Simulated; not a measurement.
# H3S+ (singlet): one geometry, many settings at distance S1–H2 = 4.667 Å

What do other methods and options give for H3S+ (singlet) at this geometry, and how long do they take?

Method: the settings change from run to run; program: unnamed code, Gaussian basis.

13 further runs of the same task are left out: 12 that didn't finish, 1 set aside as unsound or not needed.

**1. The geometry**

The geometry derives from a PBE0/def2-TZVP stationary point (not a proven minimum). One bond is set to the value named and the two fragments are kept rigid.

4 atoms, charge 1, spin multiplicity 1.

Atoms are counted from 1 here; the program's logs count them from 0.

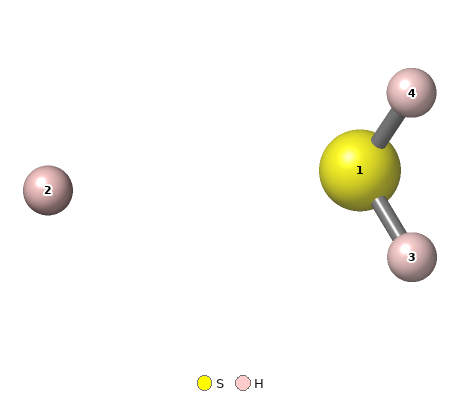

The structure; sulfur yellow, hydrogen pink; atoms are numbered from 1 in the order of the file.

**2. CCSD on UHF/6-31G**

Input file in.yaml:

```yaml
crystal:
  periodic: [false, false, false]
  atoms:
    - {symbol: S, position_ang: [-0.079707, -0.000845, -0.113707]}
    - {symbol: H, position_ang: [3.851015, 0.040948, 2.401957]}
    - {symbol: H, position_ang: [-0.668255, 0.986610, 0.607706]}
    - {symbol: H, position_ang: [-0.647074, -1.000678, 0.607626]}
basis:
  gaussian: {orbitals: 6-31G}
total_charge: 1
magnetization: {spin_polarized: true, initial_magnetization: 0}
correlation: {method: ccsd, electrons: outside_noble_gas}
accuracy: high
```

On the command line:

```
dft run in.yaml --threads 1 --pin off --events-out ev --progress --plain --max-ram 2393MiB
```

What it wrote:

```text
Functional definition: HF
  name "HF"
  cite "Fock, Z. Phys. 61, 126 (1930) doi:10.1007/BF01340294"
  parent pbe
  exchange = exact_x
  correlation = 0
391 factors; integrals over basis functions are off by at most 3.5e-9 eV
mean field evaluation 1: about -10845.3900 eV, gradient 1.7e1 eV
mean field evaluation 2: about -10845.3933 eV, gradient 1.6e1 eV
mean field evaluation 4: about -10847.0036 eV, gradient 7.0e0 eV
mean field evaluation 8: about -10847.8211 eV, gradient 1.4e0 eV
mean field evaluation 16: about -10847.8357 eV, gradient 3.2e-4 eV
mean field evaluation 32: about -10851.1607 eV, gradient 2.4e0 eV
mean field evaluation 64: about -10847.8357 eV, gradient 1.6e-8 eV
mean field evaluation 96: about -10851.2003 eV, gradient 1.1e0 eV
mean field evaluation 128: about -10848.5161 eV, gradient 5.9e-3 eV
mean field evaluation 160: about -10851.2308 eV, gradient 1.6e-1 eV
mean field evaluation 192: about -10851.2044 eV, gradient 8.1e-1 eV
mean field -10851.23139451 eV, -398.7753985196 hartree, gradient 3.0e-8 eV, S^2 1.007334; 7 other end points of the search recorded, 0 dependent functions left out
determinant -10851.23139451 eV, -398.7753985196 hartree, with singles and doubles -10852.91681426 eV, -398.8373365529 hartree
determinant -10848.51612036 eV, -398.6756140348 hartree, with singles and doubles -10850.12699078 eV, -398.7348124311 hartree
determinant -10847.83574233 eV, -398.6506106035 hartree, with singles and doubles -10851.37819045 eV, -398.7807931708 hartree
determinant -10847.74912265 eV, -398.6474273888 hartree, with singles and doubles -10851.20426551 eV, -398.7744015472 hartree
5 core orbitals not correlated: weight in the atoms' cores, before any rotation towards them, 1.000 or more for the frozen orbitals, at most 0.000 for the correlated occupied ones
reference -10851.23139451 eV, -398.7753985196 hartree; 4, 4 occupied and 10, 10 virtual orbitals, 391 factors
second order -1.25653854 eV of doubles, -0.00000000 eV of singles
cycle   1  -1.68547088 eV  change   -5.1e-5 eV  update   2.0e-4
cycle   2  -1.68551962 eV  change   -4.9e-5 eV  update   1.2e-4
cycle   3  -1.68553018 eV  change   -1.1e-5 eV  update   3.8e-5
cycle   4  -1.68553554 eV  change   -5.4e-6 eV  update   2.7e-5
cycle   5  -1.68554770 eV  change   -1.2e-5 eV  update   2.3e-5
cycle   6  -1.68556181 eV  change   -1.4e-5 eV  update   2.3e-5
cycle   7  -1.68555212 eV  change    9.7e-6 eV  update   2.1e-5
cycle   8  -1.68554675 eV  change    5.4e-6 eV  update   1.2e-5
cycle   9  -1.68554925 eV  change   -2.5e-6 eV  update   6.4e-6
cycle  10  -1.68555082 eV  change   -1.6e-6 eV  update   4.5e-6
cycle  11  -1.68555053 eV  change    2.8e-7 eV  update   3.7e-6
cycle  12  -1.68554990 eV  change    6.4e-7 eV  update   1.7e-6
cycle  13  -1.68554994 eV  change   -4.0e-8 eV  update   4.6e-7
cycle  14  -1.68555011 eV  change   -1.7e-7 eV  update   2.0e-7
cycle  15  -1.68555017 eV  change   -6.3e-8 eV  update   1.2e-7
cycle  16  -1.68555017 eV  change   -5.8e-9 eV  update   7.4e-8
cycle  17  -1.68555017 eV  change    2.0e-9 eV  update   4.1e-8
cycle  18  -1.68555019 eV  change   -1.9e-8 eV  update   1.8e-8
cycle  19  -1.68555019 eV  change   -3.1e-9 eV  update   8.6e-9
cycle  20  -1.68554991 eV  change    2.9e-7 eV  update   7.1e-8
cycle  21  -1.68554980 eV  change    1.1e-7 eV  update   2.7e-8
cycle  22  -1.68554978 eV  change    2.4e-8 eV  update   8.6e-9
cycle  23  -1.68554977 eV  change    4.1e-9 eV  update   3.4e-9
cycle  24  -1.68554977 eV  change   7.7e-10 eV  update   1.6e-9
cycle  25  -1.68554977 eV  change   2.2e-10 eV  update   1.1e-9
cycle  26  -1.68554977 eV  change   1.7e-10 eV  update  9.8e-10
Total energy: -10852.91694428 eV, -398.8373413311 hartree
```

Wall time 3.8 s (1 thread of AMD EPYC, shared host).

From the report: ⟨S²⟩ of the determinant 1.007 (pure singlet: 0.00); correlation -1.6855 eV; T1 0.008; largest double amplitude 0.07. The determinant is far from a pure spin state, so its energy mixes those of several spin states (harmless only where they are near-degenerate, as at dissociation).

**3. MRCISD+Q(2,5)/cc-pVDZ**

Input file in.yaml:

```yaml
crystal:
  periodic: [false, false, false]
  atoms:
    - {symbol: S, position_ang: [-0.079707, -0.000845, -0.113707]}
    - {symbol: H, position_ang: [3.851015, 0.040948, 2.401957]}
    - {symbol: H, position_ang: [-0.668255, 0.986610, 0.607706]}
    - {symbol: H, position_ang: [-0.647074, -1.000678, 0.607626]}
basis:
  gaussian: {orbitals: cc-pVDZ}
total_charge: 1
hamiltonian: {pseudopotentials: {relativity: none}}
correlation: {method: fic_mrcisd_q, electrons: valence, active_space: {window: {electrons: 2, orbitals: 5}, states: [{multiplicity: 1, weights: [1, 1, 1, 1]}, {multiplicity: 3, weights: [1]}], root: 3}}
scf: {lower_state_search: full}
```

Same command.

What it wrote:

```text
Functional definition: HF
  name "HF"
  cite "Fock, Z. Phys. 61, 126 (1930) doi:10.1007/BF01340294"
  parent pbe
  exchange = exact_x
  correlation = 0
579 factors; integrals over basis functions are off by at most 1.2e-7 eV
mean field evaluation 1: about -10847.4199 eV, gradient 2.3e1 eV
mean field evaluation 2: about -10847.4268 eV, gradient 2.3e1 eV
mean field evaluation 4: about -10848.8267 eV, gradient 1.0e1 eV
mean field evaluation 8: about -10849.7226 eV, gradient 3.3e0 eV
mean field evaluation 16: about -10849.7670 eV, gradient 5.7e-6 eV
mean field -10849.76695409 eV, -398.7215813267 hartree, gradient 5.7e-6 eV, S^2 0.000000; 0 other end points of the search recorded, 0 dependent functions left out; unrestricted orbitals would lower it
reference -10849.76695409 eV, -398.7215813267 hartree; 9, 9 occupied and 24, 24 virtual orbitals, 579 factors
state -10853.24111310 eV, -398.8492543155 hartree
state -10848.91051645 eV, -398.6901078240 hartree
state -10844.15902184 eV, -398.5154936178 hartree
state -10842.53401864 eV, -398.4557758513 hartree
contracted CI cycle   1: correlation 0.00000000 eV, 0.0000000000 hartree, residual 1.54e1 eV
contracted CI cycle   2: correlation -3.72681054 eV, -0.1369577614 hartree, residual 2.33e0 eV
contracted CI cycle   3: correlation -3.83445009 eV, -0.1409134416 hartree, residual 6.00e-1 eV
contracted CI cycle   4: correlation -3.84125187 eV, -0.1411634025 hartree, residual 1.69e-1 eV
contracted CI cycle   5: correlation -3.84172397 eV, -0.1411807517 hartree, residual 4.72e-2 eV
contracted CI cycle   6: correlation -3.84176234 eV, -0.1411821619 hartree, residual 1.18e-2 eV
contracted CI cycle   7: correlation -3.84176477 eV, -0.1411822511 hartree, residual 3.39e-3 eV
contracted CI cycle   8: correlation -3.84176499 eV, -0.1411822593 hartree, residual 1.19e-3 eV
state -10853.24111310 eV, -398.8492543155 hartree; corrected -10857.35552651 eV, -399.0004562193 hartree
contracted CI cycle   1: correlation 0.00000000 eV, 0.0000000000 hartree, residual 1.70e1 eV
contracted CI cycle   2: correlation -4.34674546 eV, -0.1597399494 hartree, residual 3.03e0 eV
contracted CI cycle   3: correlation -4.51060470 eV, -0.1657616652 hartree, residual 8.09e-1 eV
contracted CI cycle   4: correlation -4.52264582 eV, -0.1662041684 hartree, residual 2.17e-1 eV
contracted CI cycle   5: correlation -4.52354539 eV, -0.1662372270 hartree, residual 6.29e-2 eV
contracted CI cycle   6: correlation -4.52361962 eV, -0.1662399547 hartree, residual 1.83e-2 eV
contracted CI cycle   7: correlation -4.52362475 eV, -0.1662401432 hartree, residual 8.57e-3 eV
contracted CI cycle   8: correlation -4.52362617 eV, -0.1662401957 hartree, residual 3.31e-3 eV
contracted CI cycle   9: correlation -4.52362642 eV, -0.1662402048 hartree, residual 2.04e-3 eV
contracted CI cycle  10: correlation -4.52362654 eV, -0.1662402092 hartree, residual 1.40e-3 eV
contracted CI cycle  11: correlation -4.52362661 eV, -0.1662402115 hartree, residual 8.48e-4 eV
contracted CI cycle  12: correlation -4.52362662 eV, -0.1662402121 hartree, residual 3.99e-4 eV
state -10848.91051645 eV, -398.6901078240 hartree; corrected -10853.80512143 eV, -398.8699812393 hartree
contracted CI cycle   1: correlation 0.00000000 eV, 0.0000000000 hartree, residual 1.56e1 eV
contracted CI cycle   2: correlation -3.96368567 eV, -0.1456627617 hartree, residual 2.79e0 eV
contracted CI cycle   3: correlation -4.16412024 eV, -0.1530285962 hartree, residual 1.12e0 eV
contracted CI cycle   4: correlation -4.22138312 eV, -0.1551329682 hartree, residual 8.90e-1 eV
contracted CI cycle   5: correlation -4.30630210 eV, -0.1582536833 hartree, residual 1.58e0 eV
contracted CI cycle   6: correlation -4.45822377 eV, -0.1638367016 hartree, residual 1.47e0 eV
contracted CI cycle   7: correlation -3.72636127 eV, -0.1369412509 hartree, residual 3.02e0 eV
contracted CI cycle   8: correlation -3.90971371 eV, -0.1436793287 hartree, residual 1.01e0 eV
contracted CI cycle   9: correlation -3.93107517 eV, -0.1444643479 hartree, residual 3.71e-1 eV
contracted CI cycle  10: correlation -3.93394826 eV, -0.1445699320 hartree, residual 1.47e-1 eV
contracted CI cycle  11: correlation -3.93458121 eV, -0.1445931924 hartree, residual 8.87e-2 eV
contracted CI cycle  12: correlation -3.93488524 eV, -0.1446043655 hartree, residual 5.13e-2 eV
contracted CI cycle  13: correlation -3.93499999 eV, -0.1446085825 hartree, residual 4.64e-2 eV
contracted CI cycle  14: correlation -3.93518416 eV, -0.1446153504 hartree, residual 1.05e-1 eV
contracted CI cycle  15: correlation -3.93470281 eV, -0.1445976611 hartree, residual 9.27e-2 eV
contracted CI cycle  16: correlation -3.93482115 eV, -0.1446020101 hartree, residual 1.97e-2 eV
contracted CI cycle  17: correlation -3.93482832 eV, -0.1446022737 hartree, residual 6.59e-3 eV
contracted CI cycle  18: correlation -3.93482958 eV, -0.1446023201 hartree, residual 3.26e-3 eV
contracted CI cycle  19: correlation -3.93482982 eV, -0.1446023286 hartree, residual 1.33e-3 eV
contracted CI cycle  20: correlation -3.93482985 eV, -0.1446023299 hartree, residual 5.33e-4 eV
contracted CI cycle  21: correlation -3.93482986 eV, -0.1446023303 hartree, residual 5.22e-4 eV
contracted CI cycle  22: correlation -3.93482996 eV, -0.1446023340 hartree, residual 4.37e-3 eV
contracted CI cycle  23: correlation -3.93482983 eV, -0.1446023292 hartree, residual 5.19e-4 eV
contracted CI cycle  24: correlation -3.93482984 eV, -0.1446023294 hartree, residual 1.71e-4 eV
contracted CI cycle  25: correlation -3.93482984 eV, -0.1446023294 hartree, residual 8.49e-5 eV
contracted CI cycle  26: correlation -3.93482984 eV, -0.1446023294 hartree, residual 5.99e-5 eV
contracted CI cycle  27: correlation -3.93482984 eV, -0.1446023294 hartree, residual 3.18e-5 eV
contracted CI cycle  28: correlation -3.93482984 eV, -0.1446023294 hartree, residual 1.10e-5 eV
state -10844.15902184 eV, -398.5154936178 hartree; corrected -10850.70915812 eV, -398.7562066859 hartree
contracted CI cycle   1: correlation 0.00000000 eV, 0.0000000000 hartree, residual 1.65e1 eV
contracted CI cycle   2: correlation -4.18726561 eV, -0.1538791729 hartree, residual 2.54e0 eV
contracted CI cycle   3: correlation -4.30684076 eV, -0.1582734786 hartree, residual 5.84e-1 eV
contracted CI cycle   4: correlation -4.31309075 eV, -0.1585031614 hartree, residual 1.48e-1 eV
contracted CI cycle   5: correlation -4.31362645 eV, -0.1585228482 hartree, residual 6.52e-2 eV
contracted CI cycle   6: correlation -4.31467394 eV, -0.1585613428 hartree, residual 3.45e-1 eV
contracted CI cycle   7: correlation -4.31305947 eV, -0.1585020121 hartree, residual 1.32e-1 eV
contracted CI cycle   8: correlation -4.31332334 eV, -0.1585117091 hartree, residual 3.04e-2 eV
contracted CI cycle   9: correlation -4.31334520 eV, -0.1585125125 hartree, residual 1.24e-2 eV
contracted CI cycle  10: correlation -4.31334919 eV, -0.1585126592 hartree, residual 7.31e-3 eV
contracted CI cycle  11: correlation -4.31335034 eV, -0.1585127015 hartree, residual 3.61e-3 eV
contracted CI cycle  12: correlation -4.31335061 eV, -0.1585127113 hartree, residual 1.66e-3 eV
contracted CI cycle  13: correlation -4.31335067 eV, -0.1585127133 hartree, residual 7.66e-4 eV
state -10842.53401864 eV, -398.4557758513 hartree; corrected -10847.19762487 eV, -398.6271602194 hartree
state -10853.23972074 eV, -398.8492031471 hartree
contracted CI cycle   1: correlation 0.00000000 eV, 0.0000000000 hartree, residual 1.54e1 eV
contracted CI cycle   2: correlation -3.72672197 eV, -0.1369545065 hartree, residual 2.33e0 eV
contracted CI cycle   3: correlation -3.83435525 eV, -0.1409099563 hartree, residual 6.00e-1 eV
contracted CI cycle   4: correlation -3.84114720 eV, -0.1411595559 hartree, residual 1.68e-1 eV
contracted CI cycle   5: correlation -3.84161623 eV, -0.1411767926 hartree, residual 4.69e-2 eV
contracted CI cycle   6: correlation -3.84165401 eV, -0.1411781810 hartree, residual 1.15e-2 eV
contracted CI cycle   7: correlation -3.84165630 eV, -0.1411782649 hartree, residual 2.99e-3 eV
contracted CI cycle   8: correlation -3.84165647 eV, -0.1411782713 hartree, residual 9.02e-4 eV
state -10853.23972074 eV, -398.8492031471 hartree; corrected -10857.35401498 eV, -399.0004006718 hartree
Total energy: -10847.19762487 eV, -398.6271602194 hartree
```

Wall time 9 s (1 thread of AMD EPYC, shared host).

From the report: 13 determinants; active occupations (of the averaged states) 1.00, 0.60, 0.40, 0.00, 0.00.

**4. NEVPT2(8,6)/cc-pVDZ**

Input file in.yaml:

```yaml
crystal:
  periodic: [false, false, false]
  atoms:
    - {symbol: S, position_ang: [-0.079707, -0.000845, -0.113707]}
    - {symbol: H, position_ang: [3.851015, 0.040948, 2.401957]}
    - {symbol: H, position_ang: [-0.668255, 0.986610, 0.607706]}
    - {symbol: H, position_ang: [-0.647074, -1.000678, 0.607626]}
basis:
  gaussian: {orbitals: cc-pVDZ, fitting: {mean_field: def2-universal-jkfit}}
total_charge: 1
correlation: {method: sc_nevpt2, electrons: valence, active_space: {window: {electrons: 8, orbitals: 6}}}
```

Same command.

What it wrote:

```text
Functional definition: HF
  name "HF"
  cite "Fock, Z. Phys. 61, 126 (1930) doi:10.1007/BF01340294"
  parent pbe
  exchange = exact_x
  correlation = 0
182 factors; integrals over basis functions are off by at most 7.4e-1 eV
mean field evaluation 1: about -10847.4222 eV, gradient 2.3e1 eV
mean field evaluation 2: about -10831.2111 eV, gradient 4.1e1 eV
mean field evaluation 4: about -10849.2363 eV, gradient 3.7e0 eV
mean field evaluation 8: about -10849.7659 eV, gradient 4.6e-1 eV
mean field -10849.76677772 eV, -398.7215748451 hartree, gradient 7.3e-7 eV, S^2 0.000000; 0 other end points of the search recorded, 0 dependent functions left out; unrestricted orbitals would lower it
reference -10849.76677772 eV, -398.7215748451 hartree; 9, 9 occupied and 24, 24 virtual orbitals, 182 factors
state -10853.79658575 eV, -398.8696675588 hartree
state -10853.79658575 eV, -398.8696675588 hartree; corrected -10856.38360043 eV, -398.9647385945 hartree
Total energy: -10856.38360043 eV, -398.9647385945 hartree
```

Run time: 2.2 s. Hardware: 1 thread of AMD EPYC, shared host.

From the report: 225 determinants; active occupations 2.00, 2.00, 1.98, 1.03, 0.97, 0.03.

**5. NEVPT2(6,5)/cc-pVDZ**

in.yaml: that of step 4 with these lines changed.

```diff
@@ -8,4 +8,4 @@
 basis:
-  gaussian: {orbitals: cc-pVDZ, fitting: {mean_field: def2-universal-jkfit}}
+  gaussian: {orbitals: cc-pVDZ}
 total_charge: 1
-correlation: {method: sc_nevpt2, electrons: valence, active_space: {window: {electrons: 8, orbitals: 6}}}
+correlation: {method: sc_nevpt2, electrons: outside_noble_gas, active_space: {window: {electrons: 6, orbitals: 5}}}
```

The command is unchanged.

What it wrote:

```text
Functional definition: HF
  name "HF"
  cite "Fock, Z. Phys. 61, 126 (1930) doi:10.1007/BF01340294"
  parent pbe
  exchange = exact_x
  correlation = 0
327 factors; integrals over basis functions are off by at most 4.9e-4 eV
mean field evaluation 1: about -10847.4197 eV, gradient 2.3e1 eV
mean field evaluation 2: about -10847.4267 eV, gradient 2.3e1 eV
mean field evaluation 4: about -10848.8268 eV, gradient 1.0e1 eV
mean field evaluation 8: about -10849.7226 eV, gradient 3.3e0 eV
mean field evaluation 16: about -10849.7669 eV, gradient 5.4e-6 eV
mean field -10849.76694328 eV, -398.7215809293 hartree, gradient 5.4e-6 eV, S^2 0.000000; 0 other end points of the search recorded, 0 dependent functions left out; unrestricted orbitals would lower it
reference -10849.76694328 eV, -398.7215809293 hartree; 9, 9 occupied and 24, 24 virtual orbitals, 327 factors
state -10853.79506555 eV, -398.8696116926 hartree
state -10853.79506555 eV, -398.8696116926 hartree; corrected -10856.55572701 eV, -398.9710641298 hartree
Total energy: -10856.55572701 eV, -398.9710641298 hartree
```

Run time: 2.2 s. Hardware: 1 thread of AMD EPYC, shared host.

From the report: 100 determinants; active occupations 2.00, 1.98, 1.03, 0.97, 0.03.

**6. CCSD on RHF/aug-cc-pVDZ**

in.yaml: that of step 5 with these lines changed.

```diff
@@ -8,4 +8,6 @@
 basis:
-  gaussian: {orbitals: cc-pVDZ}
+  gaussian: {orbitals: aug-cc-pVDZ}
 total_charge: 1
-correlation: {method: sc_nevpt2, electrons: outside_noble_gas, active_space: {window: {electrons: 6, orbitals: 5}}}
+magnetization: {spin_polarized: false}
+correlation: {method: ccsd, electrons: valence}
+accuracy: high
```

Launched as before.

What it wrote:

```text
Functional definition: HF
  name "HF"
  cite "Fock, Z. Phys. 61, 126 (1930) doi:10.1007/BF01340294"
  parent pbe
  exchange = exact_x
  correlation = 0
1024 factors; integrals over basis functions are off by at most 3.3e-9 eV
mean field evaluation 1: about -10847.3710 eV, gradient 2.4e1 eV
mean field evaluation 2: about -10847.3720 eV, gradient 2.4e1 eV
mean field evaluation 4: about -10848.9009 eV, gradient 1.0e1 eV
mean field evaluation 8: about -10849.8479 eV, gradient 2.9e0 eV
mean field evaluation 16: about -10849.8828 eV, gradient 2.0e-8 eV
mean field -10849.88283481 eV, -398.7258398646 hartree, gradient 2.0e-8 eV, S^2 0.000000; 0 other end points of the search recorded, 0 dependent functions left out; unrestricted orbitals would lower it
mean field evaluation 32: about -10852.5006 eV, gradient 4.3e0 eV
unrestricted determinant -10853.48132745 eV, -398.8580820299 hartree, S^2 1.0129
5 core orbitals not correlated: weight in the atoms' cores, before any rotation towards them, 1.000 or more for the frozen orbitals, at most 0.000 for the correlated occupied ones
reference -10849.88283481 eV, -398.7258398646 hartree; 4, 4 occupied and 45, 45 virtual orbitals, 1024 factors
second order -5.69606955 eV of doubles, -0.00000000 eV of singles
cycle   1  -5.02094937 eV  change   -8.8e-1 eV  update   1.7e-1
cycle   2  -5.51384940 eV  change   -4.9e-1 eV  update   1.3e-1
cycle   3  -5.66756962 eV  change   -1.5e-1 eV  update   1.4e-1
cycle   4  -5.89454837 eV  change   -2.3e-1 eV  update   1.3e-1
cycle   5  -6.00432205 eV  change   -1.1e-1 eV  update   1.3e-1
cycle   6  -6.17301701 eV  change   -1.7e-1 eV  update   1.2e-1
cycle   7  -6.27160273 eV  change   -9.9e-2 eV  update   1.1e-1
cycle   8  -6.40619208 eV  change   -1.3e-1 eV  update   1.0e-1
cycle   9  -6.49002591 eV  change   -8.4e-2 eV  update   9.3e-2
cycle  10  -6.59530600 eV  change   -1.1e-1 eV  update   8.2e-2
cycle  11  -6.66129611 eV  change   -6.6e-2 eV  update   7.2e-2
cycle  12  -6.74050254 eV  change   -7.9e-2 eV  update   6.2e-2
cycle  13  -6.78899735 eV  change   -4.8e-2 eV  update   5.2e-2
cycle  14  -7.06098152 eV  change   -2.7e-1 eV  update   4.4e-2
cycle  15  -7.06535268 eV  change   -4.4e-3 eV  update   1.2e-2
cycle  16  -7.05608980 eV  change    9.3e-3 eV  update   5.3e-3
cycle  17  -7.06590094 eV  change   -9.8e-3 eV  update   9.9e-3
cycle  18  -7.06035944 eV  change    5.5e-3 eV  update   9.9e-4
cycle  19  -7.06369551 eV  change   -3.3e-3 eV  update   5.4e-3
cycle  20  -7.06449368 eV  change   -8.0e-4 eV  update   1.4e-3
cycle  21  -7.06511150 eV  change   -6.2e-4 eV  update   3.8e-4
cycle  22  -7.06486393 eV  change    2.5e-4 eV  update   3.0e-4
cycle  23  -7.06487073 eV  change   -6.8e-6 eV  update   1.3e-5
cycle  24  -7.06486987 eV  change    8.6e-7 eV  update   3.4e-6
cycle  25  -7.06486905 eV  change    8.2e-7 eV  update   1.1e-6
cycle  26  -7.06487009 eV  change   -1.0e-6 eV  update   5.3e-7
cycle  27  -7.06487042 eV  change   -3.3e-7 eV  update   1.5e-7
cycle  28  -7.06487039 eV  change    2.5e-8 eV  update   6.0e-8
cycle  29  -7.06487036 eV  change    3.2e-8 eV  update   2.9e-8
cycle  30  -7.06487032 eV  change    3.4e-8 eV  update   1.5e-8
cycle  31  -7.06487031 eV  change    1.3e-8 eV  update   5.6e-9
cycle  32  -7.06487031 eV  change  -8.5e-10 eV  update   2.6e-9
cycle  33  -7.06487031 eV  change   -1.0e-9 eV  update   1.4e-9
cycle  34  -7.06487031 eV  change  -7.2e-10 eV  update  6.3e-10
cycle  35  -7.06487031 eV  change   8.0e-11 eV  update  4.1e-10
cycle  36  -7.06487031 eV  change   4.2e-10 eV  update  2.5e-10
cycle  37  -7.06487031 eV  change  -1.7e-11 eV  update  1.3e-10
WARN: these amplitudes may be one of several solutions (largest doubles amplitude 1.31, level shift 5.72 eV)
Total energy: -10856.94770512 eV, -398.9854690599 hartree
```

Wall time 7 s (1 thread of AMD EPYC, shared host).

From the report: correlation -7.0649 eV; T1 0.257; largest double amplitude 1.31. The report flags that the cluster equations may have other roots.

(Continued in part 2 of 2.)
